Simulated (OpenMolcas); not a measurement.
**Multiconfigurational calculation, with input and output: V⁴⁺**

V⁴⁺, among 6 point charges of −2 e at 1.95 Å, octahedron (Oh), whose field is part of the energies. Computed at this level: state-averaged CASSCF, active space 1 electron in the shell 3d, basis ANO-RCC-VDZP, DKH2 scalar Hamiltonian, spin-orbit coupling by RASSI with atomic mean-field integrals (OpenMolcas).

Input:
```
&GATEWAY
Coord
1

V 0.0 0.0 0.0
Basis=ANO-RCC-VDZP
Group=XYZ
NoMove
AngMom=0.0 0.0 0.0
AMFI
XField
3 Angstrom 0
1.950000 0.000000 0.000000 -2.000000
0.000000 1.950000 0.000000 -2.000000
0.000000 0.000000 1.950000 -2.000000
&SEWARD
&RASSCF
FileOrb=start.orb
Symmetry=1
Spin=2
nActEl=1 0 0
Inactive=3 6
Ras2=5 0
CIRoot=5 5 1
SDav=5
CIMx=300
Iter=120 100
PrWF=0.3
OrbListing=Nothing
MaxOrb=0
>>> COPY $Project.JobIph JOB001
&RASSI
NrOfJobIphs=1 5
1 2 3 4 5
IphNames
JOB001
EJob
SpinOrbit
DIPRint=1.0
SOCoupling=1000.0
Subsets=2
Property=9
'ANGMOM' 1 'ANGMOM' 2 'ANGMOM' 3 'MLTPL  1' 1 'MLTPL  1' 2 'MLTPL  1' 3
'AMFI' 1 'AMFI' 2 'AMFI' 3
SOProperty=3
'ANGMOM' 1 'ANGMOM' 2 'ANGMOM' 3
```

The file start.orb holds starting orbitals from an earlier step. A driver script formed the levels outside the program, from RASSI's spin-orbit matrix and the active-space energies, averaged over the components of each term or state.

Hardware: 1 thread of Arm Neoverse V1, 24 GiB of memory available, shared host.

Run as:
```bash
OMP_NUM_THREADS=1 MOLCAS_MEM=1689 MOLCAS_PROJECT=a pymolcas a.inp > a.log  # once for each step of the input, in one work folder
```

Log (extracts):
```
--- SEWARD ---
Basis set label: V.ANO-RCC...5S4P2D1F.

      Electronic valence basis set:
      ------------------
      Associated Effective Charge  23.000000 au
      Associated Actual Charge     23.000000 au
      Nuclear Model: Point charge

      Shell  nPrim  nBasis  Cartesian Spherical Contaminant
         s      21       5        X
         p      15       4        X
         d      10       2                 X
         f       6       1                 X
                  Relativistic Douglas-Kroll-Hess integrals:
                    - DKH order of Hamiltonian: 2
                    - DKH order of Properties : 0
                  Atomic mean-field integrals
--- RASSCF ---
Wave function specifications:
      -----------------------------

      Number of closed shell electrons          18
      Number of electrons in active shells       1
      Max number of holes in RAS1 space          0
      Max nr of electrons in RAS3 space          0
      Number of inactive orbitals                9
      Number of active orbitals                  5
      Number of secondary orbitals              20
      Spin quantum number                      0.5
      State symmetry                             1
Orbital specifications:
      -----------------------

      Symmetry species                           1   2
                                                ag  au
      Frozen orbitals                            0   0
      Inactive orbitals                          3   6
      Active orbitals                            5   0
      RAS1 orbitals                              0   0
      RAS2 orbitals                              5   0
      RAS3 orbitals                              0   0
      Secondary orbitals                         7  13
      Deleted orbitals                           0   0
      Number of basis functions                 15  19
      Number of CSFs                             5
      Number of root(s) required                 5
      Iter CI   SX   CI       RASSCF       Energy    max ROT     max BLB   max BLB  Level Ln srch  Step   QN
          iter iter root      energy       change     param      element    value   shift minimum  type update
 Nr of preliminary CI iterations:   1
        1   1    6    0  -957.44472095    0.00E+00  -2.61E-01*   6  12 2 -5.29E-01*  0.58   0.00    SX    NO
        2   1    5    0  -957.70715677   -2.62E-01* -5.53E-02    1  10 2 -4.50E-02*  0.68   0.00    SX    NO
        3   1    5    0  -957.71383048   -6.67E-03* -1.34E-02    6  12 2  1.26E-02*  0.70   0.00    SX    NO
        4   1    4    0  -957.71426366   -4.33E-04*  3.82E-03    6  12 2  4.11E-03*  0.71   0.00    SX    NO
        5   1    4    0  -957.71429680   -3.31E-05*  1.52E-03    4  10 2  1.18E-03*  0.71   1.38    QN   YES
        6   1    3    0  -957.71429959   -2.79E-06*  2.39E-05    3  10 1  1.47E-05   0.71   1.01    QN   YES
        7   1    3    0  -957.71429959   -8.51E-10   6.07E-06    3   9 1 -3.11E-06   0.71   1.24    QN   YES
      Convergence after  7 iterations
        8   1    3    0  -957.71429959   -4.16E-11   6.07E-06    4   7 2 -3.40E-07   0.71   1.24    QN   YES
      Natural orbitals and occupation numbers for root  1
      sym 1:   0.000000   0.000000   0.000000   1.000000  -0.000000
      Natural orbitals and occupation numbers for root  2
      sym 1:   1.000000  -0.000000   0.000000   0.000000   0.000000
      Natural orbitals and occupation numbers for root  3
      sym 1:  -0.000000   1.000000   0.000000   0.000000   0.000000
::    RASSCF root number  1 Total energy:   -957.72247656
::    RASSCF root number  2 Total energy:   -957.72247656
::    RASSCF root number  3 Total energy:   -957.72247656
::    RASSCF root number  4 Total energy:   -957.70203414
::    RASSCF root number  5 Total energy:   -957.70203414
--- RASSI ---
SPIN-FREE ENERGIES:
  (Shifted by EMIN (a.u.) =       -957.7224765638)

 SF State       Relative EMIN(au)   Rel lowest level(eV)    D:o, cm**(-1)      L_eff

     1             0.0000000000        0.0000000000              0.0000         2.0
     2             0.0000000000        0.0000000000              0.0000         2.0
     3             0.0000000000        0.0000000000              0.0000         2.0
     4             0.0204424286        0.5562668216           4486.5945         2.0
     5             0.0204424286        0.5562668216           4486.5945         2.0
     Dipole printing threshold changed to   1.00000000E+00
Eigenvalues of complex Hamiltonian:
   -----------------------------------
  (Shifted by EMIN (a.u.) =       -957.7224765638)

 SO State       Relative EMIN(au)   Rel lowest level(eV)    D:o, cm**(-1)     J-value

     1            -0.0006229274        0.0000000000              0.0000         1.6
     2            -0.0006229274        0.0000000000              0.0000         1.6
     3            -0.0006229274        0.0000000000              0.0000         1.3
     4            -0.0006229274        0.0000000000              0.0000         1.3
     5             0.0010761098        0.0462331563            372.8956         2.0
     6             0.0010761098        0.0462331563            372.8956         2.0
     7             0.0205273011        0.5755270367           4641.9386         2.2
     8             0.0205273011        0.5755270367           4641.9386         2.2
     9             0.0205273011        0.5755270367           4641.9386         1.2
    10             0.0205273011        0.5755270367           4641.9386         1.2
Weights of the five most important spin-orbit-free states for each spin-orbit state.

 SO State  Total energy (au)           Spin-free states, spin, and weights
 -------------------------------------------------------------------------------------------------------
    1        -0.000623       3 0.5  0.6608    1 0.5  0.1766    2 0.5  0.1585    5 0.5  0.0029    4 0.5  0.0011
    2        -0.000623       2 0.5  0.5711    3 0.5  0.2354    1 0.5  0.1895    5 0.5  0.0029    4 0.5  0.0011
    3        -0.000623       1 0.5  0.4667    3 0.5  0.4314    2 0.5  0.0979    4 0.5  0.0028    5 0.5  0.0012
    4        -0.000623       2 0.5  0.5005    1 0.5  0.4951    4 0.5  0.0030    5 0.5  0.0010    3 0.5  0.0003
    5         0.001076       2 0.5  0.3333    3 0.5  0.3333    1 0.5  0.3333    4 0.5  0.0000    5 0.5  0.0000
    6         0.001076       1 0.5  0.3333    3 0.5  0.3333    2 0.5  0.3333    5 0.5  0.0000    4 0.5  0.0000
    7         0.020527       5 0.5  0.9960    3 0.5  0.0020    2 0.5  0.0020    1 0.5  0.0000    4 0.5  0.0000
    8         0.020527       5 0.5  0.9960    3 0.5  0.0020    2 0.5  0.0020    1 0.5  0.0000    4 0.5  0.0000
    9         0.020527       4 0.5  0.9960    1 0.5  0.0027    2 0.5  0.0007    3 0.5  0.0007    5 0.5  0.0000
   10         0.020527       4 0.5  0.9960    1 0.5  0.0027    2 0.5  0.0007    3 0.5  0.0007    5 0.5  0.0000
 -------------------------------------------------------------------------------------------------------
```

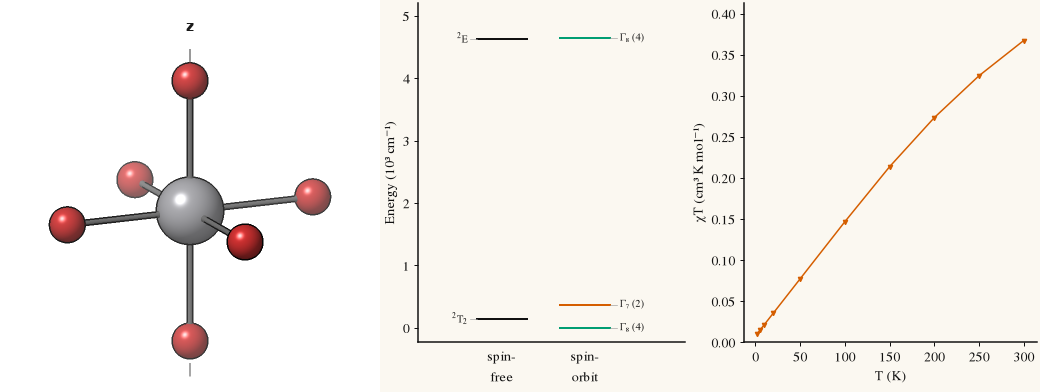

*V⁴⁺ (3d) among 6 point charges of −2 e at 1.95 Å, arranged as: octahedron (Oh), with its levels and susceptibility. Labels give the representation in O, Td, D4 or D3 as the site allows (double group for half-integer spin) where it could be assigned and, in brackets, the degeneracy; spin-free states, where drawn, share the zero of the spin-orbit levels. Powder susceptibility by Van Vleck's formula.*

The ground level is Γ₈, 4-fold degenerate, 100 % from states of spin multiplicity 2. The next level lies at 373 cm⁻¹ (Γ₇). The lowest spin-free state is ²T₂, from the free-ion D term; of the same spin there follows at 4,490 cm⁻¹ (²E) above it. A ligand-field fit to the spin-free states gives |10Dq| = 4,490 cm⁻¹. χT is 0.0104 cm³ K mol⁻¹ at 2 K and 0.367 at 300 K, an effective moment of 1.71 μB.

Summary:

```tsv
quantity	value
outcome	converged
energy of the lowest spin-free term	−957.72248 hartree
energy of the lowest spin-orbit level	−957.72310 hartree
largest spread among components of a term	0.0 cm⁻¹
wall time	1.6 s
```

Notes:

Limits: point charges lack covalency, field too small at true ligand charges.
